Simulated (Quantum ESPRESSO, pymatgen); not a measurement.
# How much do settings move the PBE cell of CdO (Monteponite)?

The experiment: a structure determination of CdO (Monteponite) (doi:10.1007/s002690050229, 1999; from the Crystallography Open Database) gives coordinates of symmetry Fm-3m and, in the standard setting, a = 4.6963 Å, at room temperature. Of 1 other database entry left by a screen for date, conditions and known doubts (one for each paper, copies merged, outliers from papers on other subjects dropped), 1 agrees within 0.3 % on the edges; its volume differs by -0.1 %. The calculations give a static lattice, without the thermal and zero-point expansion that the measured cell holds, so a cell somewhat smaller than measured can be the better one. The base settings aren't converged: a higher cutoff moves the PBE volume by -0.4 %. Before PBE is judged against this, how far do numerical settings move its result?

Program: Quantum ESPRESSO 7.5. Level of theory: plane-wave DFT, scalar-relativistic, without spin-orbit coupling; levels PBE, program as each step says. Results are calculated unless marked as measured.

## (1) Set-up

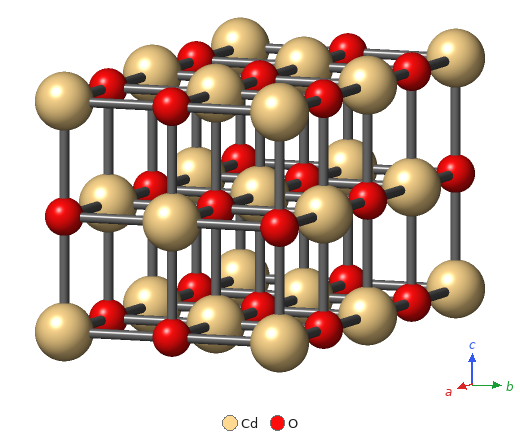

Start, viewed slightly off an axis; cadmium orange, oxygen red. 2×1×1 cells are drawn. This picture shows the conventional cell, with its axes. Some periodic images of atoms are drawn too.

## (2) PBE, the base run (Quantum ESPRESSO, GBRV 1.5 ultrasoft)

The work starts with PBE at the base settings of this series. The cutoff is 544 eV.

pw.in reads:

```
&control
  calculation = 'vc-relax'
  pseudo_dir = './'
  outdir = './tmp'
  disk_io = 'none'
  tstress = .true.
  tprnfor = .true.
  forc_conv_thr = 3.89e-04
  etot_conv_thr = 1.0e-4
  nstep = 60
/
&system
  ibrav = 0
  nat = 2
  ntyp = 2
  ecutwfc = 40
  ecutrho = 240
  occupations = 'smearing'
  smearing = 'fd'
  degauss = 0.00367
/
&electrons
  conv_thr = 1.0e-08
  mixing_beta = 0.4
  electron_maxstep = 120
/
&ions
/
&cell
  press_conv_thr = 0.15
/
ATOMIC_SPECIES
  Cd 112.414 cd_pbe_v1.uspp.F.UPF
  O 15.999 o_pbe_v1.2.uspp.F.UPF
CELL_PARAMETERS angstrom
  0.00000000 2.34815000 2.34815000
  2.34815000 0.00000000 2.34815000
  2.34815000 2.34815000 0.00000000
ATOMIC_POSITIONS crystal
  Cd 0.00000000 0.00000000 0.00000000
  O 0.50000000 0.50000000 0.50000000
K_POINTS automatic
  10 10 10 0 0 0
```

Launch:

```bash
> OMP_NUM_THREADS=1 mpirun -n 4 pw.x -nk 4 -in pw.in > pw.x.log
```

Log:

```text
Program PWSCF v.7.5 starts

     This program is part of the open-source Quantum ESPRESSO suite
     for quantum simulation of materials; please cite
         "P. Giannozzi et al., J. Phys.:Condens. Matter 21 395502 (2009);
         "P. Giannozzi et al., J. Phys.:Condens. Matter 29 465901 (2017);
         "P. Giannozzi et al., J. Chem. Phys. 152 154105 (2020);
          URL
     in publications or presentations arising from this work. More details at

     Parallel version (MPI & OpenMP), running on       4 processor cores
     Number of MPI processes:                 4
     Threads/MPI process:                     1

     MPI processes distributed on     1 nodes
     66790 MiB available memory on the printing compute node when the environment starts

     Current dimensions of program PWSCF are:
     Max number of different atomic species (ntypx) = 10
     Max number of k-points (npk) =  40000
     Max angular momentum in pseudopotentials (lmaxx) =  4
     Message from routine setup:
     using ibrav=0 with symmetry is DISCOURAGED, use correct ibrav instead

     K-points division:     npool     =       4
     Subspace diagonalization in iterative solution of the eigenvalue problem:
     a serial algorithm will be used

     G-vector sticks info
     --------------------
     sticks:   dense  smooth     PW     G-vecs:    dense   smooth      PW
     Sum         649     433    151                10969     5961    1139

     Using Slab Decomposition

     bravais-lattice index     =            0
     lattice parameter (alat)  =       6.2754  a.u.
     unit-cell volume          =     174.7447 (a.u.)^3
     number of atoms/cell      =            2
     number of atomic types    =            2
     number of electrons       =        18.00
     number of Kohn-Sham states=           13
     kinetic-energy cutoff     =      40.0000  Ry
     charge density cutoff     =     240.0000  Ry
     scf convergence threshold =      1.0E-08
     mixing beta               =       0.4000
     number of iterations used =            8  plain     mixing
     energy convergence thresh.=      1.0E-04
     force convergence thresh. =      3.9E-04
     press convergence thresh. =      1.5E-01
     Exchange-correlation= SLA  PW   PBE  PBE
                           (   1   4   3   4   0   0   0)
     nstep                     =           60

     celldm(1)=   6.275375  celldm(2)=   0.000000  celldm(3)=   0.000000
     celldm(4)=   0.000000  celldm(5)=   0.000000  celldm(6)=   0.000000

     crystal axes: (cart. coord. in units of alat)
               a(1) = (   0.000000   0.707107   0.707107 )
               a(2) = (   0.707107   0.000000   0.707107 )
               a(3) = (   0.707107   0.707107   0.000000 )

     reciprocal axes: (cart. coord. in units 2 pi/alat)
               b(1) = ( -0.707107  0.707107  0.707107 )
               b(2) = (  0.707107 -0.707107  0.707107 )
               b(3) = (  0.707107  0.707107 -0.707107 )

     PseudoPot. # 1 for Cd read from file:
     ./cd_pbe_v1.uspp.F.UPF
     Pseudo is Ultrasoft + core correction, Zval = 12.0
     Generated by new atomic code, or converted to UPF format
     Using radial grid of  889 points,  6 beta functions with:
                l(1) =   0
                l(2) =   0
                l(3) =   1
                l(4) =   1
                l(5) =   2
                l(6) =   2
     Q(r) pseudized with  6 coefficients,  rinner =    1.000   1.000   1.000
                                                       1.000   1.000

     PseudoPot. # 2 for O  read from file:
     ./o_pbe_v1.2.uspp.F.UPF
     Pseudo is Ultrasoft + core correction, Zval =  6.0
     Generated by new atomic code, or converted to UPF format
     Using radial grid of  737 points,  5 beta functions with:
                l(1) =   0
                l(2) =   0
                l(3) =   1
                l(4) =   1
[...]
Q(r) pseudized with  8 coefficients,  rinner =    0.900   0.900   0.900
                                                       0.900   0.900

     atomic species   valence    mass     pseudopotential
     Cd               12.00   112.41400     Cd( 1.00)
     O                 6.00    15.99900     O ( 1.00)

     48 Sym. Ops., with inversion, found

   Cartesian axes

     site n.     atom                  positions (alat units)
         1        Cd     tau(   1) = (   0.0000000   0.0000000   0.0000000  )
         2        O      tau(   2) = (   0.7071068   0.7071068   0.7071068  )

     number of k points=    47  Fermi-Dirac smearing, width (Ry)=  0.0037
     [... k-point list left out ...]

     Dense  grid:    10969 G-vectors     FFT dimensions: (  32,  32,  32)

     Smooth grid:     5961 G-vectors     FFT dimensions: (  25,  25,  25)

     Estimated max dynamical RAM per process >      22.84 MB

     Estimated total dynamical RAM >      83.31 MB

     Check: negative core charge=   -0.000001

     Initial potential from superposition of free atoms

     starting charge      17.5000, renormalised to      18.0000

     negative rho (up, down):  2.331E-02 0.000E+00
     Starting wfcs are   13 randomized atomic wfcs

     total cpu time spent up to now is        0.6 secs

     per-process dynamical memory:    21.5 Mb

[...]
Exchange-correlation= SLA  PW   PBE  PBE
                           (   1   4   3   4   0   0   0)

     celldm(1)=   6.275375  celldm(2)=   0.000000  celldm(3)=   0.000000
     celldm(4)=   0.000000  celldm(5)=   0.000000  celldm(6)=   0.000000

     crystal axes: (cart. coord. in units of alat)
               a(1) = (  -0.000000   0.718374   0.718374 )
               a(2) = (   0.718374  -0.000000   0.718374 )
               a(3) = (   0.718374   0.718374  -0.000000 )

     reciprocal axes: (cart. coord. in units 2 pi/alat)
               b(1) = ( -0.696017  0.696017  0.696017 )
               b(2) = (  0.696017 -0.696017  0.696017 )
               b(3) = (  0.696017  0.696017 -0.696017 )

     PseudoPot. # 1 for Cd read from file:
     ./cd_pbe_v1.uspp.F.UPF
     Pseudo is Ultrasoft + core correction, Zval = 12.0
     Generated by new atomic code, or converted to UPF format
     Using radial grid of  889 points,  6 beta functions with:
[...]
Q(r) pseudized with  6 coefficients,  rinner =    1.000   1.000   1.000
                                                       1.000   1.000

     PseudoPot. # 2 for O  read from file:
     ./o_pbe_v1.2.uspp.F.UPF
     Pseudo is Ultrasoft + core correction, Zval =  6.0
     Generated by new atomic code, or converted to UPF format
     Using radial grid of  737 points,  5 beta functions with:
                l(1) =   0
                l(2) =   0
                l(3) =   1
                l(4) =   1
                l(5) =   2
     Q(r) pseudized with  8 coefficients,  rinner =    0.900   0.900   0.900
                                                       0.900   0.900

     atomic species   valence    mass     pseudopotential
     Cd               12.00   112.41400     Cd( 1.00)
     O                 6.00    15.99900     O ( 1.00)

     48 Sym. Ops., with inversion, found

   Cartesian axes

     site n.     atom                  positions (alat units)
         1        Cd     tau(   1) = (  -0.0000000   0.0000000   0.0000000  )
         2        O      tau(   2) = (   0.7183736   0.7183736   0.7183736  )

     number of k points=    47  Fermi-Dirac smearing, width (Ry)=  0.0037
     [... k-point list left out ...]

     Dense  grid:    11575 G-vectors     FFT dimensions: (  32,  32,  32)

     Smooth grid:     6231 G-vectors     FFT dimensions: (  25,  25,  25)

     Estimated max dynamical RAM per process >      23.85 MB

     Estimated total dynamical RAM >      86.91 MB

     Check: negative core charge=   -0.000001

     Initial potential from superposition of free atoms

     starting charge      17.5000, renormalised to      18.0000

[...]
Starting wfcs are   13 randomized atomic wfcs

[...]
per-process dynamical memory:    28.5 Mb

     Self-consistent Calculation

[...]
c_bands:  2 eigenvalues not converged
[...]
total energy              =    -147.02456501 Ry
[...]
iteration #  6     ecut=    40.00 Ry     beta= 0.40
     Davidson diagonalization with overlap
     ethr =  3.71E-08,  avg # of iterations =  2.7

[...]
total cpu time spent up to now is        6.1 secs

     total energy              =    -147.02456697 Ry
     estimated scf accuracy    <       0.00000078 Ry

     iteration #  7     ecut=    40.00 Ry     beta= 0.40
     Davidson diagonalization with overlap
     ethr =  4.33E-09,  avg # of iterations =  3.5

[...]
total cpu time spent up to now is        6.2 secs

     total energy              =    -147.02456731 Ry
     estimated scf accuracy    <       0.00000004 Ry

     iteration #  8     ecut=    40.00 Ry     beta= 0.40
     Davidson diagonalization with overlap
     ethr =  2.09E-10,  avg # of iterations =  3.2

     negative rho (up, down):  2.332E-02 0.000E+00

     total cpu time spent up to now is        6.4 secs

     total energy              =    -147.02456736 Ry
     estimated scf accuracy    <          9.7E-09 Ry

     iteration #  9     ecut=    40.00 Ry     beta= 0.40
     Davidson diagonalization with overlap
     ethr =  5.37E-11,  avg # of iterations =  2.2

     negative rho (up, down):  2.332E-02 0.000E+00

     total cpu time spent up to now is        6.5 secs

     total energy              =    -147.02456737 Ry
     estimated scf accuracy    <          1.4E-09 Ry

     iteration # 10     ecut=    40.00 Ry     beta= 0.40
     Davidson diagonalization with overlap
     ethr =  7.71E-12,  avg # of iterations =  3.2

     negative rho (up, down):  2.332E-02 0.000E+00

     total cpu time spent up to now is        6.7 secs

     End of self-consistent calculation
     [... eigenvalues left out ...]
     the Fermi energy is     9.6192 ev

!    total energy              =    -147.02456737 Ry
     estimated scf accuracy    <          1.6E-11 Ry
     smearing contrib. (-TS)   =      -0.00004054 Ry
     internal energy E=F+TS    =    -147.02452683 Ry

     The total energy is F=E-TS. E is the sum of the following terms:
     one-electron contribution =     -17.74898046 Ry
     hartree contribution      =      26.39488372 Ry
     xc contribution           =     -46.73268359 Ry
     ewald contribution        =    -108.93774650 Ry

     convergence has been achieved in  10 iterations

     negative rho (up, down):  2.332E-02 0.000E+00

     Forces acting on atoms (cartesian axes, Ry/au):

     atom    1 type  1   force =     0.00000000    0.00000000    0.00000000
     atom    2 type  2   force =    -0.00000000   -0.00000000   -0.00000000

     Total force =     0.000000     Total SCF correction =     0.000000

     Computing stress (Cartesian axis) and pressure

     negative rho (up, down):  2.332E-02 0.000E+00
          total   stress  (Ry/bohr**3)                   (kbar)     P=        3.25
   0.00002207  -0.00000000   0.00000000            3.25       -0.00        0.00
  -0.00000000   0.00002207  -0.00000000           -0.00        3.25       -0.00
   0.00000000   0.00000000   0.00002207            0.00        0.00        3.25

     Message from routine punch:
     Nothing written, as per user request (disk_io='none')

     [... timings left out ...]
=------------------------------------------------------------------------------=
   JOB DONE.
=------------------------------------------------------------------------------=
```

The job ended after 7.3 s (4 MPI ranks of Arm Neoverse V2, shared host; peak memory 0.29 GiB).

The steps of the relaxation:

```tsv
step	energy less that of the first step (eV)	largest force (eV/Å)	volume (Å³)
1	0.0000	0.0000	25.89
2	-0.0254	0.0000	26.84
3	-0.0270	0.0000	27.12
4	-0.0270	0.0000	27.15
5	-0.0314	0.0000	27.15
```

```tsv
conventional cell, symmetrised	before	after	change
a (Å)	4.696	4.771	+1.6 %
b (Å)	4.696	4.771	+1.6 %
c (Å)	4.696	4.771	+1.6 %
volume (Å³/atom)	12.95	13.58	+4.9 %
```

Final coordinates:

```
Cd O
1.0
     0.00000    2.38556    2.38556
     2.38556    0.00000    2.38556
     2.38556    2.38556    0.00000
Cd O
1 1
Direct
  0.00000 0.00000 0.00000
  0.50000 0.50000 0.50000
```

Quantum ESPRESSO ends a cell relaxation with one calculation on a basis chosen anew, whose energy isn't comparable with those of the walk. The program keeps the symmetry of the start, so no distortion to lower symmetry was tested.

Conventional cell: a = 4.7711 Å (+1.59 %); volume 13.576 Å³ an atom.

The last calculation, on a fresh basis, leaves +0.33 GPa. That residue limits the comparison, and a cutoff test may show a larger error.

PBE: volume error +4.9 %.

## (3) PBE, k-mesh 5×5×5

This run takes the base input with another k-mesh, to see whether the cell has converged in Brillouin-zone sampling.

Edit pw.in of step 2 so:

```diff
@@ -42,2 +42,2 @@
 K_POINTS automatic
-  10 10 10 0 0 0
+  5 5 5 0 0 0
```

Log:

```text
[banner, memory and clock lines left out]
Program PWSCF v.7.5 starts

          URL

     Message from routine setup:
     using ibrav=0 with symmetry is DISCOURAGED, use correct ibrav instead

     G-vector sticks info

     bravais-lattice index     =            0
     lattice parameter (alat)  =       6.2754  a.u.
     unit-cell volume          =     174.7447 (a.u.)^3
     number of atoms/cell      =            2
[...]
Computing stress (Cartesian axis) and pressure

     negative rho (up, down):  2.332E-02 0.000E+00
          total   stress  (Ry/bohr**3)                   (kbar)     P=        3.25
[...]
0.00000000   0.00002209   0.00000000            0.00        3.25        0.00
   0.00000000   0.00000000   0.00002209            0.00        0.00        3.25

     Message from routine punch:
     Nothing written, as per user request (disk_io='none')

     [... timings left out ...]
[key lines of the parts left out:]
!    total energy              =    -147.02442826 Ry
the Fermi energy is     9.4797 ev
convergence has been achieved in  15 iterations
```

The job ended after 3.9 s (4 MPI ranks; peak memory 0.28 GiB).

Conventional cell: a = 4.7727 Å (+1.63 %); volume 13.589 Å³ an atom.

The last calculation, on a fresh basis, leaves +0.33 GPa. That residue limits the comparison, and a cutoff test may show a larger error.

PBE, k-mesh 5×5×5: volume error +5.0 %, against +4.9 % for PBE; the edges move by 0.03 % at most.

## (4) PBE, cutoff 735 eV

This run takes the base input with another plane-wave cutoff, for wavefunctions and density alike. Stress converges more slowly with the basis than energy does, so cells feel a low cutoff first.

Edit pw.in of step 3 so:

```diff
@@ -15,4 +15,4 @@
   ntyp = 2
-  ecutwfc = 40
-  ecutrho = 240
+  ecutwfc = 54
+  ecutrho = 324
   occupations = 'smearing'
@@ -42,2 +42,2 @@
 K_POINTS automatic
-  5 5 5 0 0 0
+  10 10 10 0 0 0
```

Log:

```text
[banner, memory and clock lines left out]
Program PWSCF v.7.5 starts

          URL

     Message from routine setup:
     using ibrav=0 with symmetry is DISCOURAGED, use correct ibrav instead

     G-vector sticks info

     bravais-lattice index     =            0
     lattice parameter (alat)  =       6.2754  a.u.
     unit-cell volume          =     174.7447 (a.u.)^3
     number of atoms/cell      =            2
[...]
Computing stress (Cartesian axis) and pressure

     negative rho (up, down):  2.099E-02 0.000E+00
          total   stress  (Ry/bohr**3)                   (kbar)     P=       -1.45
[...]
-0.00000000  -0.00000988  -0.00000000           -0.00       -1.45       -0.00
  -0.00000000  -0.00000000  -0.00000988           -0.00       -0.00       -1.45

     Message from routine punch:
     Nothing written, as per user request (disk_io='none')

     [... timings left out ...]
[key lines of the parts left out:]
!    total energy              =    -147.02741222 Ry
the Fermi energy is     9.6885 ev
convergence has been achieved in  10 iterations
```

Elapsed: 13 s, on 4 MPI ranks; peak memory 0.33 GiB; 50 s of CPU time.

Conventional cell: a = 4.7644 Å (+1.45 %); volume 13.519 Å³ an atom.

PBE, cutoff 735 eV: volume error +4.4 %, against +4.9 % for PBE; the edges move by 0.14 % at most.

## (5) PBE, k-mesh 8×8×8

This run takes the base input with another k-mesh, to see whether the cell has converged in Brillouin-zone sampling.

Edit pw.in of step 4 so:

```diff
@@ -15,4 +15,4 @@
   ntyp = 2
-  ecutwfc = 54
-  ecutrho = 324
+  ecutwfc = 40
+  ecutrho = 240
   occupations = 'smearing'
@@ -42,2 +42,2 @@
 K_POINTS automatic
-  10 10 10 0 0 0
+  8 8 8 0 0 0
```

Log:

```text
[banner, memory and clock lines left out]
Program PWSCF v.7.5 starts

          URL

     Message from routine setup:
     using ibrav=0 with symmetry is DISCOURAGED, use correct ibrav instead

     G-vector sticks info

     bravais-lattice index     =            0
     lattice parameter (alat)  =       6.2754  a.u.
     unit-cell volume          =     174.7447 (a.u.)^3
     number of atoms/cell      =            2
[...]
Computing stress (Cartesian axis) and pressure

     negative rho (up, down):  2.332E-02 0.000E+00
          total   stress  (Ry/bohr**3)                   (kbar)     P=        3.23
[...]
0.00000000   0.00002193   0.00000000            0.00        3.23        0.00
   0.00000000   0.00000000   0.00002193            0.00        0.00        3.23

     Message from routine punch:
     Nothing written, as per user request (disk_io='none')

     [... timings left out ...]
[key lines of the parts left out:]
!    total energy              =    -147.02462096 Ry
the Fermi energy is     9.5958 ev
convergence has been achieved in  10 iterations
```

Wall time 5.8 s (4 MPI ranks); peak memory 0.28 GiB; 23 s of CPU time.

Conventional cell: a = 4.7712 Å (+1.59 %); volume 13.577 Å³ an atom.

The last calculation, on a fresh basis, leaves +0.32 GPa. That residue limits the comparison, and a cutoff test may show a larger error.

PBE, k-mesh 8×8×8: volume error +4.9 %, against +4.9 % for PBE; the edges move by 0.00 % at most.

[end of part 1 of 2]

[Logs are printed without paths, hosts, clocks, repeated set-up lines and the standing remarks that a program may print on its own settings, such as how far it seeks lower states.]

[Hosts, paths, dates, database ids (printed as entryN), source tags and the programs' standing remarks are cut or masked in the printed files.]

[Quantum ESPRESSO's closing line is left out.]
